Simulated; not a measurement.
# MgF2 (P4_2/mnm): Au_Mg, q = 0, part 2 of 2

How does the lattice of MgF2 (P4_2/mnm) respond to Au_Mg at charge 0, and which states lie at the filling edge? The model is a cell of 72 host atoms with 1 Mg taken out and 1 Au put in.

Plane-wave PAW DFT, PBEsol; relaxation and single points of a defect supercell.

So far: The starting structure; Geometry, PBEsol.

**2. Geometry, PBEsol (continued)**

Level of this step: plane-wave PAW DFT, PBEsol; relaxation of all atoms of a defect supercell; PAW set soft_1.

The steps of the relaxation:

| step | energy less that of the first step (eV) | largest force component (eV/Å) |
| --- | --- | --- |
| 1 | 0.0000 | 4.4372 |
| 2 | -2.8176 | 1.2581 |
| 3 | -3.5708 | 0.4733 |
| 4 | -3.6212 | 0.3559 |
| 5 | -3.6911 | 0.1012 |
| 6 | -3.6957 | 0.0252 |
| 7 | -3.6960 | 0.0060 |

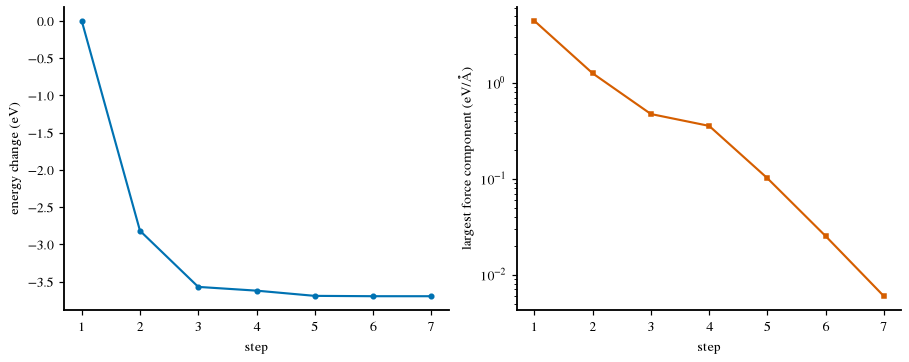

Energy and largest force along the relaxation.

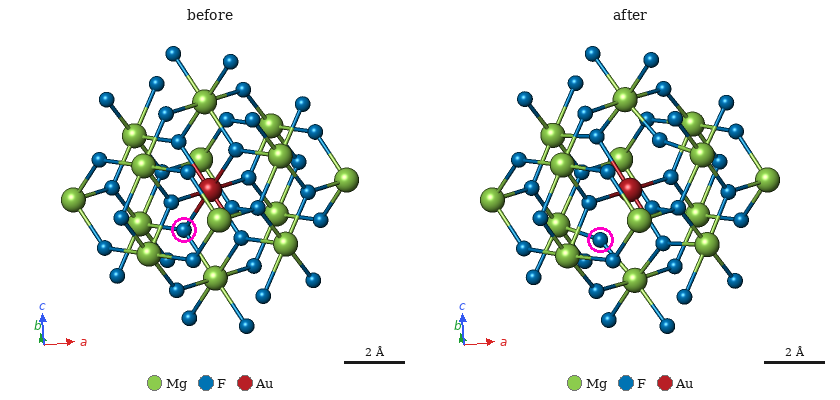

Before and after: the atoms that start within 5 Å of the centre. F28, which moves most, is ringed if it is among them.

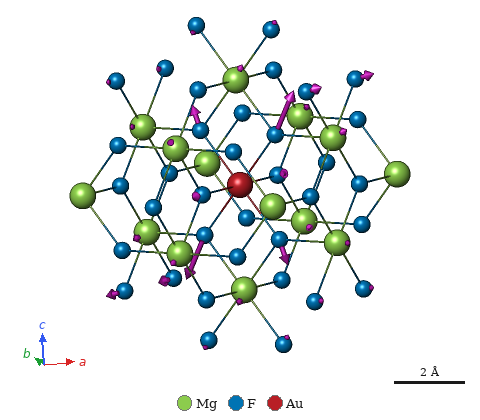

Displacements in the relaxation from the typed sites near the centre, exaggerated, the mean shift taken out; the longest in the cell stands for 0.40 Å.

The atoms that moved most (Å, from the sites as typed, ahead of the random displacement, the mean shift of all atoms taken out):

| atom | dx | dy | dz | length |
| --- | --- | --- | --- | --- |
| F28 | -0.130 | 0.130 | -0.350 | 0.395 |
| F54 | 0.130 | -0.130 | 0.350 | 0.395 |
| F34 | -0.041 | 0.041 | 0.167 | 0.177 |
| F48 | 0.041 | -0.041 | -0.167 | 0.177 |
| F29 | -0.102 | 0.074 | -0.037 | 0.131 |
| F39 | 0.102 | -0.074 | 0.037 | 0.131 |
| F41 | 0.074 | -0.102 | 0.037 | 0.131 |
| F27 | -0.074 | 0.102 | -0.037 | 0.131 |

The largest force component ends at 0.0060 eV/Å, within the tolerance of 0.02 eV/Å. The energy fell by 3.70 eV, counted from the randomly displaced start.

Neighbours of Au68 at the end:

| atom | distance (Å) |
| --- | --- |
| F71 | 2.090 |
| F15 | 2.090 |
| F34 | 2.169 |
| F48 | 2.169 |
| F28 | 2.390 |
| F54 | 2.390 |
| Mg56 | 3.122 |
| Mg62 | 3.122 |

**3. Single point**

Defect states can disperse in a cell of this size, so the energy is taken again at a 2×2×2 shifted mesh, on the relaxed structure. This run also reports how far each state near the gap is spread, and the spin density at the nuclei.

The sampling is now a 2×2×2 shifted mesh.

q0_M1.point/input.yaml reads:

```yaml
crystal:
  checkpoint: "../q0_M1.relax.run"
  host: checkpoint
basis:
  ecutwfc: 420
  xc_grid: 2
hamiltonian:
  xc: pbesol
  pseudopotentials: { kind: paw, paw: { folder: soft_1 }, xc_functional: pbe }
kpoints:
  mp_grid: { grid: [2, 2, 2], shift: [0.5, 0.5, 0.5] }
magnetization:
  spin_polarized: true
  initial_magnetization: 1
  spin_locking: { lock_magnetization: hard }
scf:
  occupations: { method: fermi_dirac, width: 0.01 }
  max_iter: 60
output:
  forces: true
  eigenvalues: true
  charged_corrections:
    epsilon: [2.03, 2.03, 2.06]
    static_epsilon: [5.73, 5.73, 4.84]
    defect_position: [0.5, 0.5, 0.666667]
  eigenstates: { localisation: true }
  populations: true
  efg: {}
checkpoint:
  read: "../q0_M1.relax.run"
  write: "../q0_M1.point.run"
  compress: false
  write_wavefunctions: false
  write_every: 100000
```

Launch:

```sh
$ dft run input.yaml --threads 4 --pin off --max-ram 15073MiB --backend cpu --events-out ev --progress --plain --runs-dir out
```

Numbers of over 12 decimals in the logs are rounded to 6 here.

Log:

```text
[...]
crystal.checkpoint: the structure is that of <dir>, a `relax` run, at its step 7: its result, under pbesol at a charge of 0 e; 72 atoms read, 0 with a starting moment; crystal.structure_sha256 for this input is
Au: output.efg is read without spin–orbit coupling, which moves field gradients at and beside such atoms by some per cent and up to a factor of two; PAW files take it under magnetization.noncollinear and magnetization.spin_orbit
[...]
Crystal: 72 atoms, lattice volume = 791.292 Å³
Basis set: ecut = 420 eV, 15483 PW (Γ), exchange–correlation on 128×128×128 points (8 copies of the dense FFT grid, shifted against one another)
Bands: 365, of which v1, the nominal top of the filled ones, is band 293 counted from 1 (292 counted from 0)
Symmetry: 1 space group operations
[...]
k-points: 4 of 8 (time reversal used)
[...]
Stability of the state it starts from, as read at its close in the collinear treatment: not read negative (Ritz values of 1 − χ₀K, real part plus size of imaginary part, from 1.1 to 1.3, by its mixing steps under no symmetry); [...]
Starting moments: Σ|m| = 1 μB on 72 of 72 sites; this step starts from the density that it was given
[...]
iter 1 solved again at ethr=3.66e-8 eV; its pass at ethr=3.10e-3 eV (dr2=2.14e-4 eV) is discarded
[...]
SCF iter   4: F=-95518.052222 eV  HF=-95518.052222 eV  |F-HF|=2.91e-9  |Δ(HF+E_count)|=   7.31e-8  Δρ=7.56e-7 (↑5.00e-7 ↓7.56e-7)  dr2=6.36e-9  dr2_m=1.03e-9  M=1.000 μB ∫|m|=1.078 μB  ethr=1.21e-11  ⟨swp⟩=3.0  Hψ=6808  notcnv=0
SCF 1 converged in 4 iterations: F = -95518.052222 eV  dr2 = 6.36e-9
[...]
SCF converged after 4 iterations
Magnetization: 1.0000 μB (293.0000 up, 292.0000 down)
Absolute magnetization: 1.0747 μB (∫|ρ↑−ρ↓|, with the PAW one-centre terms)
[...]
Per-site moments (μB) at R_I (Å): [(-2.5514089064166544e-6, 0.819716), (2.778533693902219e-7, 0.815271), (-4.369980883565338e-6, 0.820358), [... 69 left out ...]
Free energy (F): -95518.052222 eV
[...]
Internal energy: -95518.052222 eV  (E = F + TS)
E sigma→0 (E₀):  -95518.052222 eV
Fermi energy:    5.191012 (↑ 6.724133, ↓ 5.191012) eV
[...]
--- Forces (eV/Å), atoms counted from 1 ---
  atom   1  Mg    -0.00008233    -0.00014757     0.00018915
  atom   2  Mg    -0.00026741     0.00041596     0.00015190
  [... 12 atoms left out ...]
  atom  15  F     -0.00266518    -0.00296373    -0.00005681
  [... 12 atoms left out ...]
  atom  28  F      0.00133922    -0.00144272     0.00068115
  [... 5 atoms left out ...]
  atom  34  F     -0.00131550     0.00114027     0.00037224
  [... 13 atoms left out ...]
  atom  48  F      0.00126458    -0.00105273     0.00016609
  [... 4 atoms left out ...]
  atom  53  F     -0.00084046     0.00031383    -0.00062253
  atom  54  F     -0.00219552     0.00183788    -0.00067620
  [... 1 atom left out ...]
  atom  56  Mg     0.00153030    -0.00145565    -0.00574287
  [... 5 atoms left out ...]
  atom  62  Mg    -0.00162059     0.00159890     0.00561002
  [... 5 atoms left out ...]
  atom  68  Au    -0.00006854    -0.00099207     0.00005818
  [... 2 atoms left out ...]
  atom  71  F      0.00276216     0.00319326     0.00007103
  [... 1 atom left out ...]
  max |Σ_I F_I| component: 2.61e-6 eV/Å
--- PAW observables at the nuclei: V_zz in 10²¹ V/m², potentials from the cell's mean, atoms counted from 1 ---
  [... 28 lines on atoms farther from the defect left out ...]
  atom  15  F  V_zz =   +11.489860   η = 0.6226   by run symmetry: allowed
            electrostatic potential = -735.067529 V   contact ρ = 3115.799607 e/Å³   contact ρ_s (e/Å³): all electrons +0.656150, valence +0.843116
  [... 24 lines on atoms farther from the defect left out ...]
  atom  28  F  V_zz =    -4.861938   η = 0.7722   by run symmetry: allowed
[...]
atom  34  F  V_zz =    +8.904812   η = 0.9302   by run symmetry: allowed
[...]
atom  48  F  V_zz =    +8.902785   η = 0.9303   by run symmetry: allowed
[...]
atom  53  F  V_zz =    -4.748889   η = 0.3310   by run symmetry: allowed
[...]
atom  54  F  V_zz =    -4.860794   η = 0.7728   by run symmetry: allowed
[...]
atom  56  Mg V_zz =    -0.888657   η = 0.2198   by run symmetry: allowed
[...]
atom  62  Mg V_zz =    -0.888697   η = 0.2203   by run symmetry: allowed
[...]
atom  68  Au V_zz =   -42.182445   η = 0.3436   by run symmetry: allowed
[...]
atom  71  F  V_zz =   +11.490497   η = 0.6226   by run symmetry: allowed
[...]
--- Band table (eV; the first three rows and the last of 8) ---
[...]
[... further k-points left out ...]
--- Löwdin populations: 72 sites ---
  site symbol       q [e]    m [muB]
     0     Mg      8.3445    -0.0000
     1     Mg      8.3436    -0.0000
  [... 12 atoms left out ...]
    14      F      7.6578     0.0896
  [... 12 atoms left out ...]
    27      F      7.7597     0.0004
  [... 5 atoms left out ...]
    33      F      7.6747     0.0854
  [... 13 atoms left out ...]
    47      F      7.6747     0.0854
  [... 4 atoms left out ...]
    52      F      7.7759    -0.0000
    53      F      7.7597     0.0004
  [... 1 atom left out ...]
    55     Mg      8.3451    -0.0001
  [... 5 atoms left out ...]
    61     Mg      8.3451    -0.0001
  [... 5 atoms left out ...]
    67     Au     17.8126     0.6315
  [... 2 atoms left out ...]
    70      F      7.6577     0.0896
  [... 1 atom left out ...]
  spilling = 0.004256 (of n_electrons = 585.000000)
```

The job ended after 3.1 min (4 threads of Arm Neoverse V1, shared host; peak memory 5.4 GiB; 11 min of CPU time).

The column dr2 measures how far the density is from self-consistency, as an energy; F and HF (Harris–Foulkes) agree once it is small.

Under PBEsol at a 2×2×2 shifted mesh the largest force component on this structure is 0.01 eV/Å.

States next to the filling edge at the first k-point, on the run's own zero (eigenstates.tsv). The participation number counts the atoms that a state is spread over, of 72; bands count from 0.

| spin | band | energy (eV) | occupation | participation | largest share on | share |
| --- | --- | --- | --- | --- | --- | --- |
| down | 286 | 2.405 | 1.00 | 11.1 | F28 | 0.18 |
| down | 287 | 2.479 | 1.00 | 19.8 | F54 | 0.12 |
| down | 288 | 3.183 | 1.00 | 1.5 | Au68 | 0.80 |
| down | 289 | 3.242 | 1.00 | 2.3 | Au68 | 0.64 |
| down | 290 | 3.420 | 1.00 | 2.1 | Au68 | 0.67 |
| down | 291 | 4.863 | 1.00 | 2.4 | Au68 | 0.62 |
| down | 292 | 5.520 | 0.00 | 2.5 | Au68 | 0.61 |
| down | 293 | 8.935 | 0.00 | 7.8 | Au68 | 0.30 |
| down | 294 | 10.374 | 0.00 | 60.0 | Au68 | 0.05 |
| down | 295 | 11.191 | 0.00 | 53.8 | F35 | 0.03 |
| down | 296 | 11.285 | 0.00 | 57.9 | F3 | 0.03 |
| up | 287 | 2.474 | 1.00 | 19.0 | F54 | 0.12 |
| up | 288 | 2.911 | 1.00 | 1.6 | Au68 | 0.78 |
| up | 289 | 3.044 | 1.00 | 2.6 | Au68 | 0.60 |
| up | 290 | 3.211 | 1.00 | 2.4 | Au68 | 0.63 |
| up | 291 | 4.620 | 1.00 | 2.6 | Au68 | 0.59 |
| up | 292 | 4.681 | 1.00 | 2.7 | Au68 | 0.58 |
| up | 293 | 8.771 | 0.00 | 7.1 | Au68 | 0.32 |
| up | 294 | 10.348 | 0.00 | 62.3 | Au68 | 0.05 |
| up | 295 | 11.187 | 0.00 | 53.7 | F35 | 0.03 |
| up | 296 | 11.281 | 0.00 | 57.7 | F3 | 0.03 |
| up | 297 | 11.753 | 0.00 | 47.0 | F11 | 0.05 |

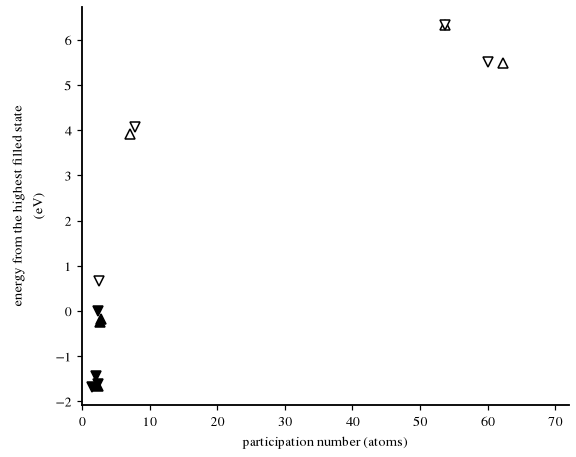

States next to the filling edge at the first k-point: energy against spread. Filled marks are occupied, open marks empty; triangles up and down are the spins.

Under PBEsol at the first k-point of a 2×2×2 shifted mesh, the highest filled state is spin down, spread over 2 of 72 atoms, and the lowest empty one, 0.66 eV above it, is spin down, spread over 2 of 72 atoms.

Valence electrons by atom (Löwdin), nearest atoms first, with the excess over far atoms of the same element, which can also hold differences between inequivalent host sites (the log counts sites from 0):

| atom | distance from the centre (Å) | electrons | excess |
| --- | --- | --- | --- |
| Au68 | 0.00 | 17.813 | - |
| F15 | 2.09 | 7.658 | -0.119 |
| F71 | 2.09 | 7.658 | -0.119 |
| F48 | 2.17 | 7.675 | -0.102 |
| F34 | 2.17 | 7.675 | -0.102 |
| F54 | 2.39 | 7.760 | -0.017 |
| F28 | 2.39 | 7.760 | -0.017 |
| Mg62 | 3.12 | 8.345 | 0.001 |

The largest moments in the atoms' spheres: Au68 0.56, F71 0.08, F15 0.08, F34 0.08, F48 0.08, F69 0.00 μB.

Isotropic hyperfine couplings from the contact spin densities (Fermi contact term with core polarisation, no dipolar part), the largest:

| atom | isotope | distance from the centre (Å) | contact spin density (e/Å³) | A (MHz) |
| --- | --- | --- | --- | --- |
| F71 | 19F | 2.09 | 0.656 | 409.1 |
| F15 | 19F | 2.09 | 0.656 | 409.1 |
| F34 | 19F | 2.17 | 0.502 | 312.9 |
| F48 | 19F | 2.17 | 0.502 | 312.8 |
| Au68 | 197Au | 0.00 | -10.3 | -118.7 |
| F54 | 19F | 2.39 | -0.0290 | -18.1 |
| F28 | 19F | 2.39 | -0.0290 | -18.1 |
| F69 | 19F | 4.59 | 0.0262 | 16.3 |
| F17 | 19F | 4.58 | 0.0262 | 16.3 |
| F21 | 19F | 4.70 | 0.00553 | 3.4 |

From the caveats of place-levels on the PBEsol run of this state at a 2×2×2 shifted mesh, each cut to its opening words:

- charge 0 (1 μB): its alignment with the host at atomic sites is doubtful: the mean over the far sites moves by +0.0798 eV from their farther parts to their nearer, more than [...]
- charge 0 (1 μB): its displacements don't fall off away from the defect: farther atoms stand 0.012 Å off the host's places
- charge 0 (1 μB): flagged: stability check not made

**4. Summary of results**

```json
{
 "charge": "0",
 "total moment": "1.00 μB, locked in the input",
 "energy gained in the first finished relaxation of this state as set up": "3.70 eV, from the randomly displaced start",
 "largest displacement from the ideal sites": "0.40 Å",
 "neighbours of Au68": "F 2.09, F 2.09, F 2.17, F 2.17, F 2.39, F 2.39 Å",
 "move of Au68 off its site": "0.00 Å",
 "highest filled state at the first k-point": "spin down, spread over 2 of 72 atoms",
 "lowest empty state at the first k-point": "0.66 eV above it, spin down, spread over 2 of 72 atoms",
 "largest moment in an atom's sphere": "0.56 μB on Au68",
 "largest contact hyperfine coupling": "409 MHz (19F, F71)"
}
```

What this shows: At charge 0 the cell relaxes by 3.70 eV from its start (a figure that depends in part on that start) in its first finished relaxation; after the last one (PBEsol) atoms stand up to 0.40 Å from the ideal sites; at the first k-point the highest filled state is spread over 2 of 72 atoms and the lowest empty one lies 0.66 eV above it. place-levels (PBEsol) holds charge 0 at 1 μB, and puts (+1/0) at 1.71 eV and (0/−1) at 3.86 eV above the valence top, with a gap of 6.89 eV. The energy fell by 3.696 eV from the randomly displaced start; against the sites as typed, F28 ends farthest off, by 0.40 Å, once the mean shift is taken out. Keep in mind: PBEsol makes the gap too small and tends to spread out bound carriers; spin–orbit coupling, which can matter with heavy atoms, is left out.

[Logs are printed without paths, hosts, clocks, repeated set-up lines and the standing remarks that a program may print on its own settings, such as how far it seeks lower states.]

[Hosts, paths, dates, database ids (printed as entryN), source tags and the programs' standing remarks are cut or masked in the printed files.]

[A defect's name tells the site on which it was built; relaxed atoms can leave that site.]

[For some hosts the program warned that the k-mesh of the response run may be too coarse for force constants and the static dielectric constant; such warnings are not shown here.]
